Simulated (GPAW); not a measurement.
**How little is enough? Convergence of the optics of BN (Qingsongite)**

Aim: the k-mesh of the sum at mesh points that the static response and the spectrum of BN (Qingsongite) need.

Main program and level: GPAW 26.7.0; DFT, PBE, plane-wave PAW (GPAW data sets), scalar-relativistic, RPA, optical limit.

**1. The starting structure**

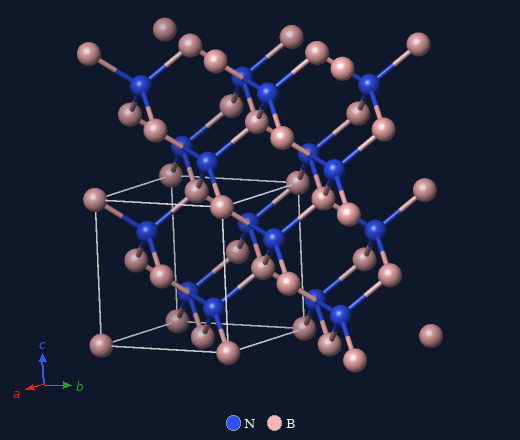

Start, viewed slightly off an axis; nitrogen blue, boron pink. 1×2×2 cells are drawn. This picture shows the conventional cell, with its axes. Bonds to atoms that aren't drawn are left out. Some periodic images of atoms are drawn too.

**2. Ground state**

The self-consistent density comes first; it also tells whether there is a gap, which decides the occupations and the need for a Drude term.

gs.py reads:

```python
from ase import Atoms
from ase.dft.bandgap import bandgap
from gpaw import GPAW, PW, FermiDirac

atoms = Atoms(['N', 'B'],
              cell=[[0.000000000000, 1.807500000000, 1.807500000000],
                    [1.807500000000, 0.000000000000, 1.807500000000],
                    [1.807500000000, 1.807500000000, 0.000000000000]],
              scaled_positions=[[0.750000000000, 0.750000000000, 0.750000000000],
                                [0.000000000000, 0.000000000000, 0.000000000000]],
              pbc=[True, True, True])
atoms.calc = GPAW(mode=PW(550), xc='PBE', kpts={'size': (11, 11, 11), 'gamma': True},
                  occupations=FermiDirac(0.05), maxiter=150, txt='gs.txt')
print('energy (eV)', atoms.get_potential_energy())
print('Fermi level (eV)', atoms.calc.get_fermi_level())
print('valence electrons', atoms.calc.get_number_of_electrons())
print('gap (eV)', bandgap(atoms.calc, output=None)[0])
print('direct gap (eV)', bandgap(atoms.calc, direct=True, output=None)[0])
atoms.calc.write('gs.gpw')
```

Started as:

```sh
> OMP_NUM_THREADS=1 python gs.py
```

Numbers of over 12 decimals in the logs are rounded to 6 here.

The log of the run:

```text
__  _  _
 | _ |_)|_||  |
 |__||  | ||/\| - 26.7.0

Versions:
  Python: 3.12.14
  ASE:    3.29.0
  Numpy:  2.5.5
  Scipy:  1.18.1
  Libxc:  7.0.0

Input parameters:
  mode=PW(ecut=550.0),
  kpts=MonkhorstPack(size=(11, 11, 11), gamma=True),
  maxiter=150,
  occupations=Occupations(name='fermi-dirac', width=0.05, fixmagmom=False),
  xc=XC(name='PBE')

Diagonalizing LCAO Hamiltonian
Converting LCAO to pw mode

[...]
|          6 |        18.933 |     0.000 |
|          7 |        20.405 |     0.000 |

Gap: 4.519 eV
Transition (v -> c):
  (s=0, k=0, n=3, [0.00, 0.00, 0.00]) -> (s=0, k=50, n=4, [0.45, 0.45, 0.00])
Direct/indirect transitions are different
Direct gap: 8.799 eV
Transition at: (s=0, k=0, n=3, [0.00, 0.00, 0.00])

--- standard output ---
energy (eV) -17.160122
Fermi level (eV) 12.342455
valence electrons 8.0
gap (eV) 4.519382
direct gap (eV) 8.799241
[key lines of the parts left out:]
Converged in 8 steps
Free energy:     -17.160122
dipole moment: (-3.795374, -3.795374, -3.795374)  # |e|*Ang
```

The job ended after 5 s (1 thread of Arm Neoverse V1, shared host; peak memory 0.12 GiB).

There is a gap, 4.52 eV on this mesh (points off the mesh can give less), so no carriers' term is needed.

**3. Bands for the response**

At the fixed density, many empty bands are solved on the mesh of the response, since the spectrum sums over them.

nscf.py reads:

```python
from ase.dft.bandgap import bandgap
from gpaw import GPAW, FermiDirac

calc = GPAW('gs.gpw').fixed_density(kpts={'size': (19, 19, 19), 'gamma': True}, nbands=20, convergence={'bands': 14},
                                    occupations=FermiDirac(0.001), txt='nscf.txt')
print('gap (eV)', bandgap(calc, output=None)[0])
print('direct gap (eV)', bandgap(calc, direct=True, output=None)[0])
print('top band over the Fermi level (eV)', min(calc.get_eigenvalues(kpt=k)[13] for k in range(len(calc.get_ibz_k_points()))) - calc.get_fermi_level())
calc.write('full.gpw', mode='all')
```

Started as:

```sh
> OMP_NUM_THREADS=1 python nscf.py
```

The log of the run:

```text
Diagonalizing LCAO Hamiltonian
Converting LCAO to pw mode
convergence criteria:
- Maximum integral of absolute [eigenst]ate change: 4e-08 eV^2 / valence electron
maximum number of iterations: 150

SCF iterations
|iter     |      energy | eigst |  dens |
|iter:   1||             | +2.94 |       |
|iter:   2||             | +1.25 |       |
|iter:   3||             | -1.08 |       |
|iter:   4||             | -2.87 |       |
|iter:   5||             | -5.01 |       |
|iter:   6||             | -6.64 |       |
|iter:   7||             | -7.89c|       |
SCF steps: 7
  __  _  _
 | _ |_)|_||  |
 |__||  | ||/\| - 26.7.0

Versions:
  Python: 3.12.14
  ASE:    3.29.0
  Numpy:  2.5.5
  Scipy:  1.18.1
  Libxc:  7.0.0

Input parameters:
  mode=PW(ecut=550.0),
  convergence={'bands': 14},
  gpts=array([14, 14, 14]),
  kpts=MonkhorstPack(size=(19, 19, 19), gamma=True),
  maxiter=150,
  nbands=20,
  occupations=Occupations(name='fermi-dirac', width=0.001, fixmagmom=False),
  parallel={},
  xc=XC(name='PBE')

--- standard output ---
gap (eV) 4.450335
direct gap (eV) 8.799241
top band over the Fermi level (eV) 26.141739
```

Elapsed: 22 s, on 1 thread; peak memory 0.17 GiB.

**4. Dielectric function, RPA**

Local fields let the induced charge screen the field inside the cell, which as a rule lowers ε, most along directions where the density is uneven.

df.py reads:

```python
from gpaw.response.df import DielectricFunction

df = DielectricFunction('full.gpw', frequencies={'type': 'nonlinear', 'domega0': 0.03, 'omega2': 8},
                        ecut=70,
                        eta=0.12,
                        nbands=14,
                        txt='df.txt')
for direction in ['x']:
    df.get_dielectric_function(xc='RPA', direction=direction, filename=f'df_{direction}.csv')
```

Started as:

```sh
> OMP_NUM_THREADS=1 python df.py
```

The log of the run:

```text
Using integrator: PointIntegrator
NonLinearFrequencyDescriptor(from 0.000 to 64.253 eV, 496 points)
Nonperiodic BCs:  [False False False]
Using integrator: PointIntegrator
NonLinearFrequencyDescriptor(from 0.000 to 64.253 eV, 496 points)
Nonperiodic BCs:  [False False False]

Calculating chi0 body with:
    Ground state adapter containing:
    Number of spins: 1
    Number of kpoints: 6859
    Number of irreducible kpoints: 220
    Number of completely occupied states: 4
    Number of partially occupied states: 4

    Linear response parametrization:
    q_c: [0.0, 0.0, 0.0]
[...]
Calculating chi0 optical extensions with:
    Ground state adapter containing:
    Number of spins: 1
    Number of kpoints: 6859
    Number of irreducible kpoints: 220
    Number of completely occupied states: 4
    Number of partially occupied states: 4

    Linear response parametrization:
    Number of frequency points: 496
    Planewave cutoff: 70.0
    Number of bands: 14
    Number of planewaves: 15
    Broadening (eta): 0.12
Integrating chi0 head and wings.

Symmetries of q_c:
    Direct symmetries (Uq -> q): 24
    Indirect symmetries (TUq -> q): 24
In total 48 allowed symmetries.

220 groups of equivalent kpoints. 96.792535% reduction.

Integral kind: spectral function wings
```

The job ended after 4.4 s (1 thread; peak memory 0.2 GiB).

The Im ε, E ∥ x has structure finer than the step of the table below, so its rows give means over 1 eV, whole bins alone (the curve runs from 0 to 14.0 eV). Peaks (eV: height): 12.2: 14.6.

Values under the direct gap are tails of Lorentzian lines. Table of Im ε, E ∥ x by photon energy; means over each step:

| photon energy (eV) | Im ε, E ∥ x |
| --- | --- |
| 1 | 0.00547 |
| 2 | 0.0114 |
| 3 | 0.0186 |
| 4 | 0.0279 |
| 5 | 0.0414 |
| 6 | 0.0631 |
| 7 | 0.105 |
| 8 | 0.228 |
| 9 | 1.95 |
| 10 | 6.53 |
| 11 | 9.26 |
| 12 | 13.4 |
| 13 | 8.37 |

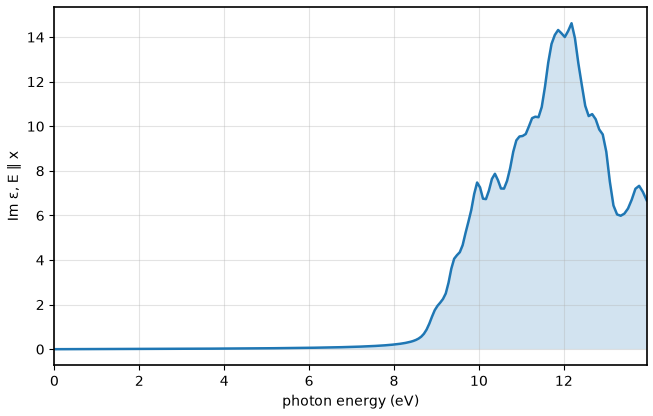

Im ε, E ∥ x against photon energy.

**5. K-mesh of the sum at mesh points**

A plain sum over mesh points converges slowly, because sharp features of the joint density of states are sampled at few places.

df.py is that of step 4.

Each run of this series follows a band step on its own mesh, and only the first axis is run.

| k-mesh of the sum at mesh points | electronic dielectric constant ε∞, mean over x, y and z (by symmetry where fewer were run) | against the last (%) | curve against the last (%) | time | memory (GiB) |
| --- | --- | --- | --- | --- | --- |
| 8×8×8 | 4.532 | +0.34 | 17.4 | 6.3 s | 0.19 |
| 9×9×9 | 4.524 | +0.15 | 16.1 | 6.8 s | 0.19 |
| 12×12×12 | 4.517 | +0.01 | 10.9 | 11 s | 0.19 |
| 14×14×14 | 4.517 | +0.01 | 6.3 | 14 s | 0.19 |
| 16×16×16 | 4.517 | +0.01 | 4.9 | 19 s | 0.2 |
| 19×19×19 | 4.517 | +0.01 | 5.3 | 27 s | 0.2 |
| 23×23×23 | 4.517 | +0.01 | 4.3 | 44 s | 0.21 |
| 27×27×27 | 4.517 | +0.00 | 0.0 | 68 s | 0.23 |

The curve's departure is the area between Im ε of a run and of the last, over the area under the last, as far as both reach. Times are for 1 thread of Arm Neoverse V1, shared host, the bands' step included.

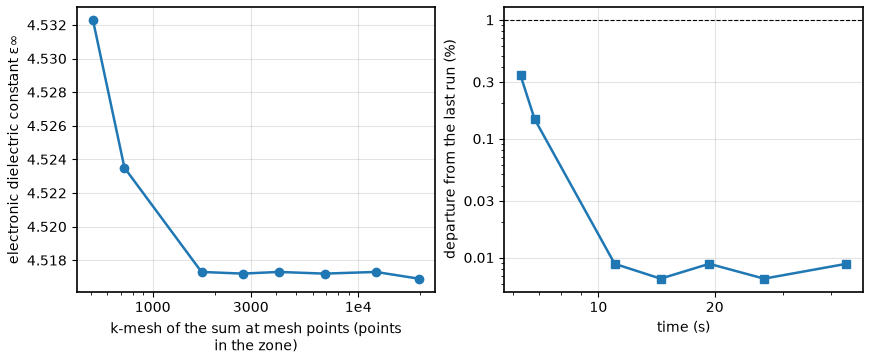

The result against the k-mesh of the sum at mesh points, and its departure from the last run against time; the dashed line marks 1 %.

The Im ε has structure finer than the step of the table below, so its rows give means over 0.5 eV, whole bins alone (the curve runs from 0 to 14.0 eV). Peaks (eV: height): 8×8×8 9.75: 7.53, 10.24: 9.50, 11.56: 16.1, 13.17: 7.59; 16×16×16 11.94: 14.9; 27×27×27 12.02: 14.9.

The runs together. Im ε against photon energy; means over each step:

| photon energy (eV) | 8×8×8 | 16×16×16 | 27×27×27 |
| --- | --- | --- | --- |
| 0.5 | 0.00273 | 0.00269 | 0.00269 |
| 1.0 | 0.00552 | 0.00545 | 0.00545 |
| 1.5 | 0.00844 | 0.00833 | 0.00833 |
| 2.0 | 0.0116 | 0.0114 | 0.0114 |
| 2.5 | 0.0150 | 0.0148 | 0.0148 |
| 3.0 | 0.0188 | 0.0185 | 0.0185 |
| 3.5 | 0.0232 | 0.0228 | 0.0228 |
| 4.0 | 0.0283 | 0.0278 | 0.0278 |
| 4.5 | 0.0344 | 0.0338 | 0.0338 |
| 5.0 | 0.0420 | 0.0411 | 0.0411 |
| 5.5 | 0.0515 | 0.0504 | 0.0504 |
| 6.0 | 0.0641 | 0.0625 | 0.0625 |
| 6.5 | 0.0815 | 0.0791 | 0.0791 |
| 7.0 | 0.107 | 0.103 | 0.103 |
| 7.5 | 0.149 | 0.142 | 0.142 |
| 8.0 | 0.231 | 0.214 | 0.214 |
| 8.5 | 0.598 | 0.451 | 0.450 |
| 9.0 | 1.86 | 1.86 | 1.83 |
| 9.5 | 5.28 | 4.30 | 4.28 |
| 10.0 | 7.34 | 6.75 | 6.72 |
| 10.5 | 7.95 | 7.81 | 7.75 |
| 11.0 | 7.76 | 9.07 | 9.25 |
| 11.5 | 13.5 | 11.6 | 11.7 |
| 12.0 | 12.6 | 14.1 | 14.3 |
| 12.5 | 9.74 | 11.9 | 11.4 |
| 13.0 | 5.85 | 8.51 | 8.70 |
| 13.5 | 6.25 | 6.15 | 6.29 |

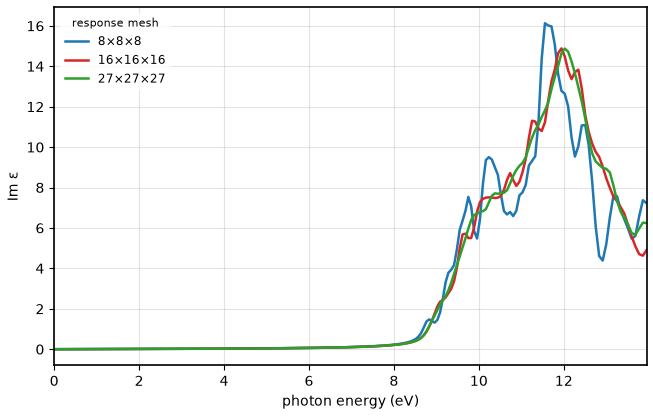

Im ε against photon energy.

Even the cheapest run, 8×8×8, lies within 1 % of the last. The whole curve is within 5 % from 23×23×23 on.

**6. Results**

```
k-mesh of the sum at mesh points : 8×8×8 (4.532, 6.3 s)
```

Settings that hold the static response within 1 %: k-mesh of the sum at mesh points: 8×8×8. The cheapest run is off by 0.3 %. For the whole curve within 5 %: k-mesh of the sum at mesh points: 23×23×23. The other settings weren't varied here. Convergence concerns the numerics only. Excitons and phonon-assisted transitions are missing; PBE gaps are as a rule too small, which pulls the onset down and ε∞ up. The sum runs over mesh points, so small or evenly spaced maxima can still be ripples of the mesh.

[Machine, clock and banner lines and Python warnings are left out of the logs.]

[Logs are printed without paths, hosts, clocks, repeated set-up lines and the standing remarks that a program may print on its own settings, such as how far it seeks lower states.]

[Hosts, paths, dates, database ids (printed as entryN), source tags and the programs' standing remarks are cut or masked in the printed files.]
